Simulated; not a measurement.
# AlCo (Pm-3m): modes against biaxial strain in the (111) plane, part 2 of 2

Aim: how do the optical modes of AlCo (Pm-3m) shift and split under this strain?

DFT PBEsol, scalar-relativistic, plane waves, PAW; PAW set soft_1.

So far. Step 3 (Tight relaxation): The forces vanish by symmetry and the pressure is 0.001 GPa, within the tolerances set. The cell now holds 11.24 Å³/atom.

### Step 4. Zone-centre response at rest

The force constants come from the linear response of the density to a displacement.

The modes at rest are the reference of the series.

File input.yaml:

```yaml
crystal:
  lattice:
    - [2.8222089286, 0.0, 0.0]
    - [0.0, 2.8222089286, 0.0]
    - [0.0, 0.0, 2.8222089286]
  atoms:
    - { symbol: Al, position: [0.0, 0.0, 0.0] }
    - { symbol: Co, position: [0.5, 0.5, 0.5] }
kpoints:
  mp_grid: { grid: [16, 16, 16] }
hamiltonian:
  xc: pbesol
  pseudopotentials: { kind: paw, paw: { folder: soft_1 }, xc_functional: pbe }
scf:
  occupations: { method: methfessel_paxton, width: 0.2 }
output:
  eigenvalues: true
phonons:
  method: dfpt
```

Command:

```sh
$ dft run input.yaml --threads 4 --pin off --max-ram 10240MiB --backend cpu --events-out ev --progress --plain --runs-dir out
```

Numbers of over 12 decimals in the logs are rounded to 6 here.

The program printed:

```text
[...]
Crystal: 2 atoms, lattice volume = 22.479 Å³
Basis set: ecut = 420 eV, 461 PW (Γ), exchange–correlation on 40×40×40 points (8 copies of the dense FFT grid, shifted against one another)
Bands: 14, of which v1, the nominal top of the filled ones, is band 10 counted from 1 (9 counted from 0)
Symmetry: 48 space group operations
k-points: 405 of 4096 (irreducible under 8 space group operations, time reversal used)
[...]
SCF iter   1: F=—  HF=-5618.992146 eV  |F-HF|=—  |Δ(HF+E_count)|=         —  Δρ=7.01e-2  dr2=9.44e-1  ethr=3.10e-3  ⟨swp⟩=4.1  Hψ=25778  notcnv=0
[...]
SCF iter   9: F=-5618.777913 eV  HF=-5618.777913 eV  |F-HF|=9.09e-13  |Δ(HF+E_count)|=  2.27e-11  S|Δr|=    0.00e0  Δρ=4.59e-8  dr2=4.24e-13  ethr=1.00e-12  ⟨swp⟩=5.1  Hψ=23075  notcnv=0
SCF 1 converged in 9 iterations: F = -5618.777913 eV  dr2 = 4.24e-13
[...]
DFPT response loops at Γ: preconditioner auto → Kerker (q_TF=auto, 2.676 Å⁻¹) (partly filled bands, converged f_vac=0.000); β = 1.00, the filter's whole step (`scf.mixing.beta` (0.50) is not read by the response loops under this deck's `scf.mixing.preconditioner`; to damp them name `kerker` or `kerker_dos`, under which they read `scf.mixing.beta`, and type it under 1.00, their step now; both keys bind the ground state too); Broyden in place of MSR1
SCF converged after 9 iterations
[...]
Free energy (F): -5618.777913 eV
[...]
Internal energy: -5618.779781 eV  (E = F + TS)
E sigma→0 (E₀):  -5618.778380 eV
Entropy (-TS):   0.001868 eV (0.934 meV/atom)
Fermi energy:    14.862562 eV
[...]
--- Band table (eV; the first three rows and the last of 405) ---
  k-point 0: bands = [... 6 lower, 11.7182, 14.0017, 14.0017, 14.0017, 20.9375, 20.9375, 20.9375, 23.6916]
  k-point 1: bands = [... 6 lower, 11.7398, 13.9592, 13.9592, 14.0062, 20.1818, 21.0437, 21.0437, 23.6788]
  k-point 2: bands = [... 6 lower, 11.8020, 13.8425, 13.8425, 14.0191, 18.8392, 21.3520, 21.3520, 23.6409]
  k-point 404: bands = [... 6 lower, 10.7726, 14.6327, 14.6327, 17.1846, 17.1846, 17.1846, 19.2535, 20.3869]
--- Phonons (Γ-DFPT): 2 representative perturbations + reference, on 405 of 4096 k-points (Σ response iterations 6) ---
  k mesh reduced under 8 symmetry operations, with k and −k counted as one. Each operation leaves every solved perturbation unchanged. A smaller set is not used because it would not reduce the number of displacements times k-points to solve
  ASR residual: 2.111e-5 → 0.000e0 eV/Å²; symmetrization residual: 2.439e-6 eV/Å²
  ASR residual per site (eV/Å²): 3.63e-6 2.11e-5
  Γ frequencies (cm⁻¹): 0.00 0.00 0.00 339.92 339.92 339.92
  non-analytic LO–TO correction: not included (Born effective charges unavailable; polar crystals: no LO–TO splitting at Γ)
```

Elapsed: 7.2 s, on 4 threads of Arm Neoverse V2, shared host; peak memory 0.64 GiB; 25 s of CPU time.

In the SCF lines HF is the Harris–Foulkes energy and dr2 the Hartree energy of the density residual, in eV; the loop may stop once dr2 is under the threshold and the program's other checks hold. Hψ counts applications of the Hamiltonian.

This step gave:

```yaml
sum_rule_residual_before_enforcement: 2.11e-5 eV/Å²
point_group: m-3m
highest_optical_mode_at_the_zone_centre_no_lo_to_term: 339.9 cm⁻¹
lowest_optical_zone_centre_mode: 339.9 cm⁻¹
```

Patterns of degenerate modes are one choice out of their space. Modes at Γ, with each element's share of the kinetic energy:

```tsv
mode	frequency (cm⁻¹)	symmetry	Al %	Co %
1	0.0	acoustic	31	69
2	0.0	acoustic	31	69
3	0.0	acoustic	31	69
4	339.9	T1u	69	31
5	339.9	T1u	69	31
6	339.9	T1u	69	31
```

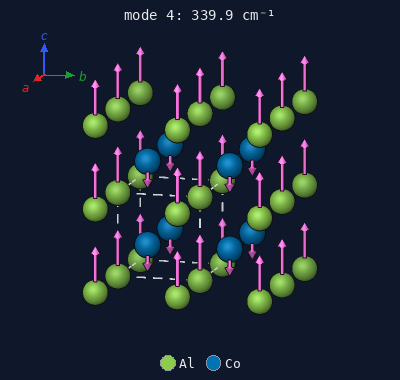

Displacement patterns of mode 4 at Γ; arrows are exaggerated. 2×2×2 cells are drawn. Some periodic images of atoms are drawn too.

Before it was imposed, the acoustic sum rule was missed by 2.1e-5 eV/Å². Small misses are needed for a sound result but don't prove that mesh and cutoff are converged. The lowest optical mode is real, 340 cm⁻¹.

### Step 5. Relaxation of a member: biaxial strain of +4 % in the (111) plane

The cell takes a biaxial strain of +4 % in the (111) plane. The strained lengths are held, while the rest of the cell and the atoms relax.

input.yaml, the sections that differ from step 4:

```yaml
crystal:
  lattice:
    - [2.8861943353, -0.0489029505, -0.0489029505]
    - [-0.0489029505, 2.8861943353, -0.0489029505]
    - [-0.0489029505, -0.0489029505, 2.8861943353]
  atoms:
    - { symbol: Al, position: [0.0, 0.0, 0.0] }
    - { symbol: Co, position: [0.5, 0.5, 0.5] }
  conventional_axes: [[1, -1, 0], [0, 1, -1], [1, 1, 1]]
output:
  forces: true
  stress: true
  eigenvalues: true
relax:
  adjacent_minimum: "off"
  f_tol: 0.001
  max_steps: 60
  cell: { stress_tol: 0.01, fix: [a, b, gamma] }
# kpoints, hamiltonian, scf: as in step 4
# phonons: removed
```

The program printed:

```text
[...]
Crystal: 2 atoms, lattice volume = 24.021 Å³
Basis set: ecut = 420 eV, 461 PW (Γ), exchange–correlation on 40×40×40 points (8 copies of the dense FFT grid, shifted against one another)
Bands: 14, of which v1, the nominal top of the filled ones, is band 10 counted from 1 (9 counted from 0)
Symmetry: 12 space group operations
[...]
k-points: 417 of 4096
[...]
k-point 416: bands = [... 6 lower, 10.0833, 13.5520, 13.5520, 15.8514, 15.8514, 16.3156, 17.9299, 18.7724]
--- Relaxed structure (3 steps of the walk, 3 accepted, 1 SCFs on fresh bases) ---
[...]
cell:  # Å, volume = 23.9430 Å³
    - [2.883160, -0.051937, -0.051937]
    - [-0.051937, 2.883160, -0.051937]
    - [-0.051937, -0.051937, 2.883160]
  atoms:
    - { symbol: Al, position: [0, 0, 0] }
    - { symbol: Co, position: [0.5, 0.5, 0.5] }
[key lines of the parts left out:]
SCF converged after 5 iterations
Free energy (F): -5618.686747 eV
Fermi energy:    13.763690 eV
P = ⅓ Tr σ = -10.0851 GPa (-100.851 kbar)
```

Elapsed: 6.6 s, on 4 threads; peak memory 0.43 GiB; 24 s of CPU time.

Step by step:

```tsv
step	energy less that of the first step (eV)	largest force component (eV/Å)	pressure (GPa)	volume (Å³)
1	0.0000	0.0000	-10.63	24.02
2	-0.0003	0.0000	-10.35	23.98
3	-0.0004	0.0000	-10.08	23.94
4*	-0.0003	0.0000	-10.09	23.94
```

Relaxation steps marked * repeat the geometry before them on a plane-wave basis chosen anew for their cell, so energy and pressure can jump there.

The run keeps the 12 symmetry operations that it works with, so distortions that break them were not tested.

```tsv
conventional cell, symmetrised	before	after	change
a (Å)	4.151	4.151	+0.0 %
b (Å)	4.151	4.151	+0.0 %
c (Å)	4.830	4.814	-0.3 %
volume (Å³/atom)	12.01	11.97	-0.3 %
```

The relaxed structure:

```
Al Co
1.0
     2.88316   -0.05194   -0.05194
    -0.05194    2.88316   -0.05194
    -0.05194   -0.05194    2.88316
Al Co
1 1
Direct
  0.00000 0.00000 0.00000
  0.50000 0.50000 0.50000
```

Numbers from this step:

| Quantity | Value |
| --- | --- |
| pressure | -10.09 GPa |
| volume per atom | 11.97 Å³ |

The forces vanish by symmetry.

The cell shrank by 0.3 % in volume.

### Step 6. Zone-centre modes of the member: biaxial strain of +4 % in the (111) plane

The zone-centre modes follow for biaxial strain of +4 % in the (111) plane.

input.yaml, the sections that differ from step 5:

```yaml
crystal:
  lattice:
    - [2.8831604805, -0.0519368053, -0.0519368053]
    - [-0.0519368053, 2.8831604805, -0.0519368053]
    - [-0.0519368053, -0.0519368053, 2.8831604805]
  atoms:
    - { symbol: Al, position: [0.0, 0.0, 0.0] }
    - { symbol: Co, position: [0.5, 0.5, 0.5] }
output:
  eigenvalues: true
phonons:
  method: dfpt
# kpoints, hamiltonian, scf: as in step 5
# relax: removed
```

The program printed:

```text
[...]
Crystal: 2 atoms, lattice volume = 23.943 Å³
Basis set: ecut = 420 eV, 461 PW (Γ), exchange–correlation on 40×40×40 points (8 copies of the dense FFT grid, shifted against one another)
Bands: 14, of which v1, the nominal top of the filled ones, is band 10 counted from 1 (9 counted from 0)
Symmetry: 12 space group operations
k-points: 1098 of 4096 (irreducible under 2 space group operations, time reversal used)
[...]
SCF iter   1: F=—  HF=-5618.940371 eV  |F-HF|=—  |Δ(HF+E_count)|=         —  Δρ=8.21e-2  dr2=1.40e0  ethr=3.10e-3  ⟨swp⟩=4.0  Hψ=69829  notcnv=0
[...]
SCF iter   9: F=-5618.686747 eV  HF=-5618.686747 eV  |F-HF|=9.09e-13  |Δ(HF+E_count)|=  1.46e-11  S|Δr|=    0.00e0  Δρ=7.28e-8  dr2=3.29e-13  ethr=1.00e-12  ⟨swp⟩=5.1  Hψ=62969  notcnv=0
SCF 1 converged in 9 iterations: F = -5618.686747 eV  dr2 = 3.29e-13
[...]
SCF converged after 9 iterations
[...]
Free energy (F): -5618.686747 eV
[...]
Internal energy: -5618.688434 eV  (E = F + TS)
E sigma→0 (E₀):  -5618.687169 eV
Entropy (-TS):   0.001687 eV (0.843 meV/atom)
Fermi energy:    13.763690 eV
[...]
--- Band table (eV; the first three rows and the last of 1098) ---
  k-point 0: bands = [... 6 lower, 10.9205, 12.8722, 13.0288, 13.0288, 19.3392, 19.6721, 19.6721, 22.3795]
  k-point 1: bands = [... 6 lower, 10.9400, 12.8445, 12.9916, 13.0204, 18.8122, 19.5810, 19.7691, 22.3732]
  k-point 2: bands = [... 6 lower, 10.9962, 12.7522, 12.8896, 13.0145, 17.5336, 19.8586, 20.0507, 22.3552]
  k-point 1097: bands = [... 6 lower, 10.0833, 13.5520, 13.5520, 15.8514, 15.8514, 16.3156, 17.9299, 18.7724]
[...]
ASR residual: 1.226e-5 → 0.000e0 eV/Å²; symmetrization residual: 3.200e-6 eV/Å²
  ASR residual per site (eV/Å²): 4.82e-6 1.23e-5
  Γ frequencies (cm⁻¹): 0.00 0.00 0.00 274.92 274.92 356.52
[...]
```

Wall time 19 s (4 threads); peak memory 1.3 GiB.

This step gave:

* sum-rule residual before enforcement: 1.23e-5 eV/Å²
* point group: -3m
* highest optical mode at the zone centre (no LO-TO term): 356.5 cm⁻¹
* lowest optical zone-centre mode: 274.9 cm⁻¹

Patterns of degenerate modes are one choice out of their space. The modes at Γ (shares of kinetic energy by element, %):

```tsv
mode	frequency (cm⁻¹)	symmetry	Al %	Co %
1	0.0	acoustic	31	69
2	0.0	acoustic	31	69
3	0.0	acoustic	31	69
4	274.9	Eu	69	31
5	274.9	Eu	69	31
6	356.5	A2u	69	31
```

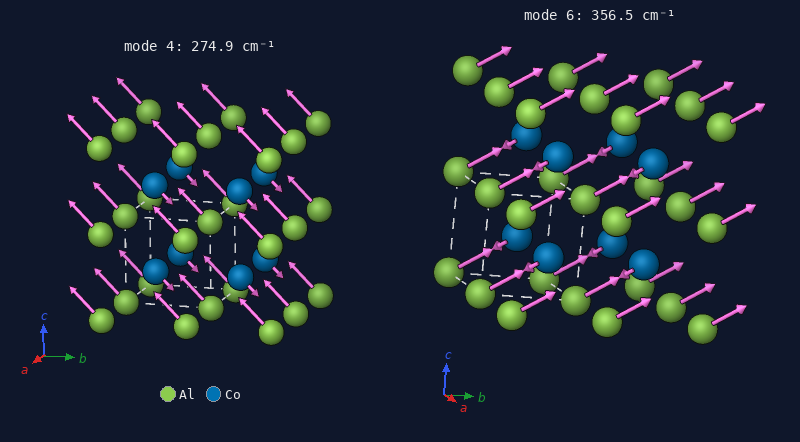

Displacement patterns of modes 4 and 6 at Γ; arrows are exaggerated. 2×2×2 cells are drawn. Some periodic images of atoms are drawn too.

The lowest optical mode is real, 275 cm⁻¹, and the highest lies at 356.5 cm⁻¹.

For the highest optical mode at the zone centre (no LO-TO term), step 4 gave 340 cm⁻¹; this run, with strain 4 %, gives 357 cm⁻¹ (+5 %).

### Step 7. Relaxation of a member: biaxial strain of -4 % in the (111) plane

The cell takes a biaxial strain of -4 % in the (111) plane. The strained lengths are held, while the rest of the cell and the atoms relax.

input.yaml, the sections that differ from step 6:

```yaml
crystal:
  lattice:
    - [2.762491257, 0.0531706856, 0.0531706856]
    - [0.0531706856, 2.762491257, 0.0531706856]
    - [0.0531706856, 0.0531706856, 2.762491257]
  atoms:
    - { symbol: Al, position: [0.0, 0.0, 0.0] }
    - { symbol: Co, position: [0.5, 0.5, 0.5] }
  conventional_axes: [[1, -1, 0], [0, 1, -1], [1, 1, 1]]
output:
  forces: true
  stress: true
  eigenvalues: true
relax:
  adjacent_minimum: "off"
  f_tol: 0.001
  max_steps: 60
  cell: { stress_tol: 0.01, fix: [a, b, gamma] }
# kpoints, hamiltonian, scf: as in step 6
# phonons: removed
```

The program printed:

```text
[...]
Crystal: 2 atoms, lattice volume = 21.058 Å³
Basis set: ecut = 420 eV, 419 PW (Γ), exchange–correlation on 40×40×40 points (8 copies of the dense FFT grid, shifted against one another)
Bands: 14, of which v1, the nominal top of the filled ones, is band 10 counted from 1 (9 counted from 0)
Symmetry: 12 space group operations
[...]
k-points: 417 of 4096
[...]
k-point 416: bands = [... 6 lower, 11.6224, 15.6649, 15.6649, 17.4372, 18.6116, 18.6116, 21.0711, 21.1631]
--- Relaxed structure (4 steps of the walk, 4 accepted, 1 SCFs on fresh bases) ---
[...]
cell:  # Å, volume = 21.2025 Å³
    - [2.769035, 0.059714, 0.059714]
    - [0.059714, 2.769035, 0.059714]
    - [0.059714, 0.059714, 2.769035]
  atoms:
    - { symbol: Al, position: [0, 0, 0] }
    - { symbol: Co, position: [0.500000, 0.500000, 0.500000] }
[key lines of the parts left out:]
SCF converged after 5 iterations
Free energy (F): -5618.668972 eV
Fermi energy:    15.922557 eV
P = ⅓ Tr σ = 13.7000 GPa (137.000 kbar)
```

Elapsed: 7.3 s, on 4 threads; peak memory 0.42 GiB.

The steps of the relaxation:

```tsv
step	energy less that of the first step (eV)	largest force component (eV/Å)	pressure (GPa)	volume (Å³)
1	0.0000	0.0000	15.24	21.06
2	-0.0008	0.0000	14.51	21.13
3	-0.0011	0.0000	13.72	21.20
4	-0.0011	0.0000	13.70	21.20
5*	-0.0011	0.0000	13.70	21.20
```

Relaxation steps marked * repeat the geometry before them on a plane-wave basis chosen anew for their cell, so energy and pressure can jump there.

Forces are held to the 12 operations that the run works with; a distortion that breaks them can't arise in this run.

```tsv
conventional cell, symmetrised	before	after	change
a (Å)	3.832	3.832	-0.0 %
b (Å)	3.832	3.832	-0.0 %
c (Å)	4.969	5.003	+0.7 %
volume (Å³/atom)	10.53	10.60	+0.7 %
```

Final coordinates:

```cif
data_structure
_symmetry_space_group_name_H-M 'P 1'
_symmetry_Int_Tables_number 1
_cell_length_a 2.7703
_cell_length_b 2.7703
_cell_length_c 2.7703
_cell_angle_alpha 87.504
_cell_angle_beta 87.504
_cell_angle_gamma 87.504
_cell_volume 21.20
loop_
_atom_site_label
_atom_site_type_symbol
_atom_site_fract_x
_atom_site_fract_y
_atom_site_fract_z
_atom_site_occupancy
Al1 Al 0.00000 0.00000 0.00000 1
Co2 Co 0.50000 0.50000 0.50000 1
```

Numbers from this step:

* pressure: 13.70 GPa
* volume per atom: 10.60 Å³

The forces vanish by symmetry.

### Step 8. Modes of this member: biaxial strain of -4 % in the (111) plane

The zone-centre modes follow for biaxial strain of -4 % in the (111) plane.

input.yaml, the sections that differ from step 7:

```yaml
crystal:
  lattice:
    - [2.7690345474, 0.059713976, 0.059713976]
    - [0.059713976, 2.7690345474, 0.059713976]
    - [0.059713976, 0.059713976, 2.7690345474]
  atoms:
    - { symbol: Al, position: [0.0, 0.0, 0.0] }
    - { symbol: Co, position: [0.5, 0.5, 0.5] }
output:
  eigenvalues: true
phonons:
  method: dfpt
# kpoints, hamiltonian, scf: as in step 7
# relax: removed
```

The program printed:

```text
[...]
Crystal: 2 atoms, lattice volume = 21.203 Å³
Basis set: ecut = 420 eV, 419 PW (Γ), exchange–correlation on 40×40×40 points (8 copies of the dense FFT grid, shifted against one another)
Bands: 14, of which v1, the nominal top of the filled ones, is band 10 counted from 1 (9 counted from 0)
Symmetry: 12 space group operations
k-points: 1098 of 4096 (irreducible under 2 space group operations, time reversal used)
[...]
k-point 2: bands = [... 6 lower, 12.5875, 14.7236, 14.8180, 15.0331, 20.1523, 22.6633, 22.8747, 24.9750]
  k-point 1097: bands = [... 6 lower, 11.6224, 15.6649, 15.6649, 17.4372, 18.6116, 18.6116, 21.0711, 21.1631]
[...]
ASR residual: 5.961e-6 → 0.000e0 eV/Å²; symmetrization residual: 6.764e-7 eV/Å²
  ASR residual per site (eV/Å²): 4.47e-6 5.96e-6
  Γ frequencies (cm⁻¹): 0.00 0.00 0.00 316.69 406.18 406.18
[...]
[key lines of the parts left out:]
SCF converged after 9 iterations
Free energy (F): -5618.668972 eV
Fermi energy:    15.922557 eV
```

The job ended after 17 s (4 threads; peak memory 1.2 GiB; 63 s of CPU time).

Numbers from this step:

| Property | Result |
| --- | --- |
| sum-rule residual before enforcement | 5.96e-6 eV/Å² |
| highest optical mode at the zone centre (no LO-TO term) | 406.2 cm⁻¹ |
| lowest optical zone-centre mode | 316.7 cm⁻¹ |

Patterns of degenerate modes are one choice out of their space. Modes at Γ, with each element's share of the kinetic energy:

```tsv
mode	frequency (cm⁻¹)	symmetry	Al %	Co %
1	0.0	acoustic	31	69
2	0.0	acoustic	31	69
3	0.0	acoustic	31	69
4	316.7	A2u	69	31
5	406.2	Eu	69	31
6	406.2	Eu	69	31
```

The lowest optical mode is real, 317 cm⁻¹, and the highest lies at 406.2 cm⁻¹.

For the highest optical mode at the zone centre (no LO-TO term), step 4 gave 340 cm⁻¹; this run, with strain -4 %, gives 406 cm⁻¹ (+19 %).

### Step 9. The series together

The members are set side by side, also those not shown above.

Stress is positive in compression; energies are extrapolated to zero smearing, and E0 is that at rest; the edges not held and the atoms are relaxed in each cell; all runs use 16×16×16 k points and Methfessel-Paxton smearing of 0.2 eV. State of the crystal along the series:

```tsv
strain (%)	in-plane stress (GPa)	free strain along [111] (%)	E - E0 (meV/atom)
-4	20.55	2.348	54.41
-3	14.92	1.652	29.97
-2	9.607	1.038	13.02
-1	4.625	0.4919	3.173
0	5.46e-4	0	0
1	-4.273	-0.4435	3.062
2	-8.213	-0.8419	11.94
3	-11.83	-1.198	26.24
4	-15.13	-1.521	45.61
```

Optical modes are counted from below at rest and tracked from member to member by their patterns, and modes that stay within 0.3 cm⁻¹ of each other stand once; labels, where given, are those at rest; the edges not held and the atoms are relaxed in each cell; all runs use 16×16×16 k points and Methfessel-Paxton smearing of 0.2 eV. Optical modes along the series:

```tsv
strain (%)	optical mode 1 T1u, doublet (cm⁻¹)	optical mode 2 T1u, singlet (cm⁻¹)
-4	406.2	316.7
-3	389.6	323.2
-2	373	329.2
-1	356.4	334.7
0	339.9	339.9
1	323.5	344.7
2	307.2	349.1
3	291	353
4	274.9	356.5
```

Value and slope at zero strain of a cubic (a lower polynomial where under five rows exist) through the rows within 2 % of rest. Slopes at rest:

```tsv
mode	frequency (cm⁻¹)	shift per percent of strain (cm⁻¹)	shift per GPa of compressive stress (cm⁻¹)
optical mode 1 T1u, doublet	339.9	-16.46	3.7
optical mode 2 T1u, singlet	339.9	5.01	-1.13
```

### Step 10. Results

| Item | Value |
| --- | --- |
| members | 9 |
| highest optical mode at the zone centre (no LO-TO term), at rest | 339.9 cm⁻¹ |
| biaxial modulus in the (111) plane | 445 GPa |
| optical mode 1 T1u, doublet, shift per percent | -16.46 cm⁻¹ |
| optical mode 2 T1u, singlet, shift per percent | 5.01 cm⁻¹ |

The stress changes by 4.45 GPa for each percent, a biaxial modulus of 445 GPa in the (111) plane. For each percent the free edge responds with -0.47 %. The strain lowers the symmetry: the level at 339.9 cm⁻¹ splits, into 406.2 and 316.7 cm⁻¹ at -4 %. The fastest shift in the table of slopes is -16.5 cm⁻¹ for each percent (optical mode 1 T1u, doublet), or 3.7 cm⁻¹ for each GPa of compressive stress. For small strain, the measured shift of a line that Raman or infrared light can see, divided by its slope, estimates the stress, if the state of stress is of this kind. These are harmonic frequencies at zero temperature: anharmonic shifts, linewidths and thermal expansion are left out. With no gap, or one that is small against the smearing, the frequencies hang on the k mesh and the smearing, most of all near Kohn anomalies. The runs are without spin polarisation, although Co often carries a moment. The PAW files were made for PBE; the program adapts parts of them to the functional of the run, but their partial waves stay those of PBE, an approximation that was not tested in this session. Only the zone centre was solved, so an instability at another wavevector cannot show here.

[Logs are printed without paths, hosts, clocks, repeated set-up lines and the standing remarks that a program may print on its own settings, such as how far it seeks lower states.]

[Hosts, paths, dates, database ids (printed as entryN), source tags and the programs' standing remarks are cut or masked in the printed files.]
